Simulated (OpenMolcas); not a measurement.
## Ce³⁺: multiconfigurational calculation

Ce³⁺, among 12 point charges of −2 e at 2.77 Å, cuboctahedron (Oh), whose field is part of the energies. Computed at this level: state-averaged CASSCF, active space 1 electron in the shell 4f, basis ANO-RCC-VDZP, DKH2 scalar Hamiltonian, spin-orbit coupling by RASSI with atomic mean-field integrals (OpenMolcas).

Input file:
```
&GATEWAY
Coord
1

Ce 0.0 0.0 0.0
Basis=ANO-RCC-VDZP
Group=XYZ
NoMove
AngMom=0.0 0.0 0.0
AMFI
XField
6 Angstrom 0
1.958686 1.958686 0.000000 -2.000000
1.958686 -1.958686 0.000000 -2.000000
0.000000 1.958686 1.958686 -2.000000
0.000000 1.958686 -1.958686 -2.000000
1.958686 0.000000 1.958686 -2.000000
1.958686 0.000000 -1.958686 -2.000000
&SEWARD
&RASSCF
FileOrb=start.orb
Symmetry=2
Spin=2
nActEl=1 0 0
Inactive=15 12
Ras2=0 7
CIRoot=7 7 1
SDav=7
CIMx=300
Iter=120 100
PrWF=0.3
OrbListing=Nothing
MaxOrb=0
>>> COPY $Project.JobIph JOB001
&RASSI
NrOfJobIphs=1 7
1 2 3 4 5 6 7
IphNames
JOB001
EJob
SpinOrbit
DIPRint=1.0
SOCoupling=1000.0
Subsets=2
Property=9
'ANGMOM' 1 'ANGMOM' 2 'ANGMOM' 3 'MLTPL  1' 1 'MLTPL  1' 2 'MLTPL  1' 3
'AMFI' 1 'AMFI' 2 'AMFI' 3
SOProperty=3
'ANGMOM' 1 'ANGMOM' 2 'ANGMOM' 3
```

The file start.orb holds starting orbitals from an earlier step. A driver script formed the levels outside the program, from RASSI's spin-orbit matrix and the active-space energies, averaged over the components of each term or state.

Hardware: 1 CPU thread, shared host.

Launched with:
```bash
OMP_NUM_THREADS=1 MOLCAS_MEM=2252 MOLCAS_PROJECT=a pymolcas a.inp > a.log  # once for each step of the input, in one work folder
```

Log (extracts):
```
--- SEWARD ---
Basis set label: CE.ANO-RCC...7S6P4D2F1G.

      Electronic valence basis set:
      ------------------
      Associated Effective Charge  58.000000 au
      Associated Actual Charge     58.000000 au
      Nuclear Model: Point charge

      Shell  nPrim  nBasis  Cartesian Spherical Contaminant
         s      25       7        X
         p      22       6        X
         d      15       4                 X
         f      11       2                 X
         g       4       1                 X
                  Relativistic Douglas-Kroll-Hess integrals:
                    - DKH order of Hamiltonian: 2
                    - DKH order of Properties : 0
                  Atomic mean-field integrals
--- RASSCF ---
Wave function specifications:
      -----------------------------

      Number of closed shell electrons          54
      Number of electrons in active shells       1
      Max number of holes in RAS1 space          0
      Max nr of electrons in RAS3 space          0
      Number of inactive orbitals               27
      Number of active orbitals                  7
      Number of secondary orbitals              34
      Spin quantum number                      0.5
      State symmetry                             2
Orbital specifications:
      -----------------------

      Symmetry species                           1   2
                                                ag  au
      Frozen orbitals                            0   0
      Inactive orbitals                         15  12
      Active orbitals                            0   7
      RAS1 orbitals                              0   0
      RAS2 orbitals                              0   7
      RAS3 orbitals                              0   0
      Secondary orbitals                        21  13
      Deleted orbitals                           0   0
      Number of basis functions                 36  32
      Number of CSFs                             7
      Number of root(s) required                 7
      Iter CI   SX   CI       RASSCF       Energy    max ROT     max BLB   max BLB  Level Ln srch  Step   QN
          iter iter root      energy       change     param      element    value   shift minimum  type update
 Nr of preliminary CI iterations:   1
      Total energies have been shifted. Add                -8000.00 au
        1   1    8    0  -865.78302239    0.00E+00  -5.94E-02   11  24 2 -9.63E-02*  0.62   0.00    SX    NO
        2   1    8    0  -865.80267305   -1.97E-02*  6.26E-03   14  27 1  2.40E-02*  0.71   0.00    SX    NO
        3   1    8    0  -865.80387307   -1.20E-03*  3.22E-03   12  22 2  1.19E-02*  0.71   0.00    SX    NO
        4   1    7    0  -865.80406562   -1.93E-04*  1.59E-03   12  22 2  5.65E-03*  0.71   0.00    SX    NO
        5   1    7    0  -865.80411141   -4.58E-05*  1.68E-03   11  21 2  2.88E-03*  0.71   2.06    LS   YES
        6   1    7    0  -865.80412797   -1.66E-05*  1.91E-04   12  25 2  8.07E-04*  0.71   1.01    QN   YES
        7   1    7    0  -865.80412911   -1.14E-06*  1.07E-04   12  25 2  3.33E-04*  0.71   1.56    LS   YES
        8   1    5    0  -865.80412928   -1.69E-07* -2.70E-05   12  25 1  1.23E-04*  0.71   1.00    QN   YES
        9   1    5    0  -865.80412930   -2.33E-08* -3.15E-05   12  16 2 -3.68E-05   0.71   1.28    QN   YES
       10   1    4    0  -865.80412930   -3.76E-09   6.70E-06   12  16 2 -1.52E-05   0.71   1.23    QN   YES
      Convergence after 10 iterations
       11   1    4    0  -865.80412930   -4.49E-10   6.70E-06   12  16 2 -5.45E-06   0.71   1.23    QN   YES
      Natural orbitals and occupation numbers for root  1
      sym 2:  -0.000000   0.000000  -0.000000   1.000000  -0.000000   0.000000   0.000000
      Natural orbitals and occupation numbers for root  2
      sym 2:  -0.000000   0.000000   0.000000   0.000000   1.000000   0.000000  -0.000000
      Natural orbitals and occupation numbers for root  3
      sym 2:   0.000000   0.000000   1.000000   0.000000  -0.000000   0.000000   0.000000
::    RASSCF root number  1 Total energy:  -8865.80508832
::    RASSCF root number  2 Total energy:  -8865.80508832
::    RASSCF root number  3 Total energy:  -8865.80508832
::    RASSCF root number  4 Total energy:  -8865.80347614
::    RASSCF root number  5 Total energy:  -8865.80338800
::    RASSCF root number  6 Total energy:  -8865.80338800
::    RASSCF root number  7 Total energy:  -8865.80338800
--- RASSI ---
SPIN-FREE ENERGIES:
  (Shifted by EMIN (a.u.) =      -8865.8050883242)

 SF State       Relative EMIN(au)   Rel lowest level(eV)    D:o, cm**(-1)      L_eff

     1             0.0000000000        0.0000000000              0.0000         3.0
     2             0.0000000000        0.0000000000              0.0000         3.0
     3             0.0000000000        0.0000000000              0.0000         3.0
     4             0.0016121807        0.0438696705            353.8328         3.0
     5             0.0017003227        0.0462681378            373.1777         3.0
     6             0.0017003227        0.0462681378            373.1777         3.0
     7             0.0017003227        0.0462681378            373.1777         3.0
     Dipole printing threshold changed to   1.00000000E+00
Eigenvalues of complex Hamiltonian:
   -----------------------------------
  (Shifted by EMIN (a.u.) =      -8865.8050883242)

 SO State       Relative EMIN(au)   Rel lowest level(eV)    D:o, cm**(-1)     J-value

     1            -0.0057540882        0.0000000005              0.0000         1.4
     2            -0.0057540882        0.0000000005              0.0000         1.4
     3            -0.0057540882        0.0000000000              0.0000         2.4
     4            -0.0057540882        0.0000000000              0.0000         2.4
     5            -0.0046702792        0.0294919460            237.8686         2.0
     6            -0.0046702792        0.0294919460            237.8686         2.0
     7             0.0047117139        0.2847889823           2296.9780         2.8
     8             0.0047117139        0.2847889823           2296.9780         2.8
     9             0.0058913345        0.3168880946           2555.8749         3.1
    10             0.0058913345        0.3168880952           2555.8749         2.5
    11             0.0058913345        0.3168880946           2555.8749         3.1
    12             0.0058913345        0.3168880952           2555.8749         2.5
    13             0.0063972215        0.3306539827           2666.9042         2.8
    14             0.0063972215        0.3306539827           2666.9042         2.8
Weights of the five most important spin-orbit-free states for each spin-orbit state.

 SO State  Total energy (au)           Spin-free states, spin, and weights
 -------------------------------------------------------------------------------------------------------
    1        -0.005754       3 0.5  0.3964    2 0.5  0.3039    6 0.5  0.1911    5 0.5  0.0619    7 0.5  0.0388
    2        -0.005754       3 0.5  0.3906    2 0.5  0.3106    6 0.5  0.1913    5 0.5  0.0627    7 0.5  0.0378
    3        -0.005754       1 0.5  0.4654    2 0.5  0.1640    7 0.5  0.1544    5 0.5  0.1343    3 0.5  0.0788
    4        -0.005754       1 0.5  0.4640    2 0.5  0.1656    7 0.5  0.1580    5 0.5  0.1303    3 0.5  0.0786
    5        -0.004670       4 0.5  0.4324    7 0.5  0.1892    5 0.5  0.1892    6 0.5  0.1892    3 0.5  0.0000
    6        -0.004670       4 0.5  0.4324    7 0.5  0.1892    5 0.5  0.1892    6 0.5  0.1892    3 0.5  0.0000
    7         0.004712       1 0.5  0.3333    2 0.5  0.3333    3 0.5  0.3333    7 0.5  0.0000    4 0.5  0.0000
    8         0.004712       1 0.5  0.3333    2 0.5  0.3333    3 0.5  0.3333    7 0.5  0.0000    4 0.5  0.0000
    9         0.005891       6 0.5  0.4642    3 0.5  0.1629    5 0.5  0.1492    2 0.5  0.1258    7 0.5  0.0947
   10         0.005891       7 0.5  0.3774    5 0.5  0.3230    1 0.5  0.1915    2 0.5  0.0687    3 0.5  0.0316
   11         0.005891       6 0.5  0.4645    3 0.5  0.1621    5 0.5  0.1510    2 0.5  0.1267    7 0.5  0.0927
   12         0.005891       7 0.5  0.3795    5 0.5  0.3211    1 0.5  0.1915    2 0.5  0.0679    3 0.5  0.0324
```

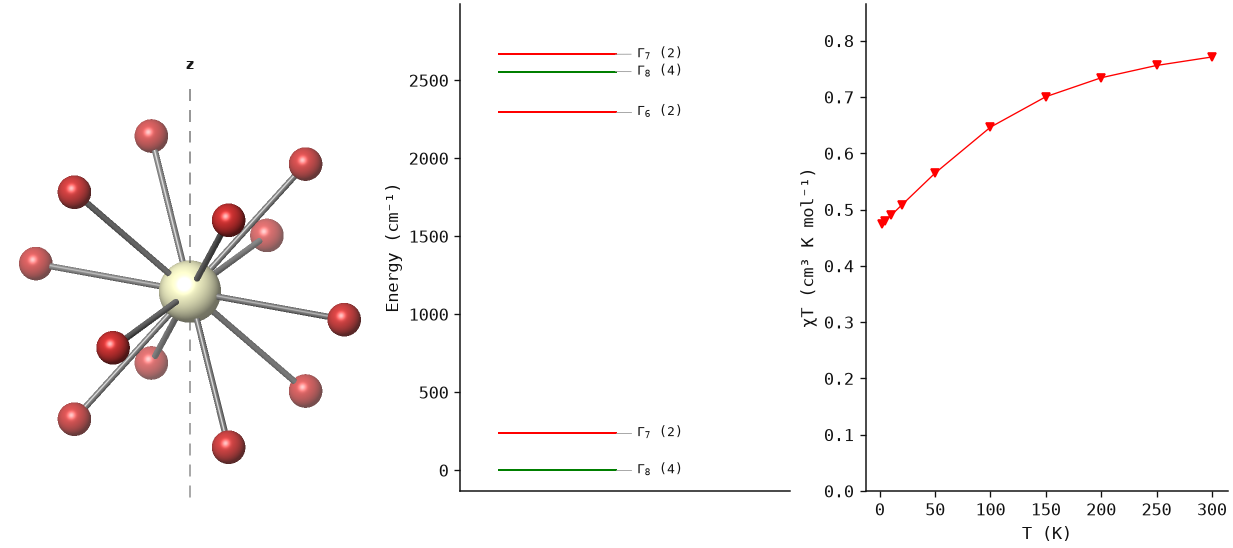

**Figure 1.** Ce³⁺ (4f) among 12 point charges of −2 e at 2.77 Å, arranged as: cuboctahedron (Oh), with its levels and susceptibility. Labels give the representation in O, Td, D4 or D3 as the site allows (double group for half-integer spin) where it could be assigned and, in brackets, the degeneracy; spin-free states, where drawn, share the zero of the spin-orbit levels. Powder susceptibility by Van Vleck's formula. The ground level is Γ₈, 4-fold degenerate, 100 % from states of spin multiplicity 2, effective J = 2.51, with |mJ| = 1/2 the largest share (50 %). The next level lies at 238 cm⁻¹ (Γ₇). The lowest J multiplet spreads over 238 cm⁻¹. χT is 0.474 cm³ K mol⁻¹ at 2 K and 0.771 at 300 K, an effective moment of 2.48 μB.

Key numbers:

| quantity | value |
| --- | --- |
| outcome | converged |
| energy of the lowest spin-free term | −8865.80509 hartree |
| energy of the lowest spin-orbit level | −8865.81084 hartree |
| largest spread among components of a term | 0.0 cm⁻¹ |
| wall time | 1.9 s |

Remarks:

To bear in mind: point charges have no covalency.
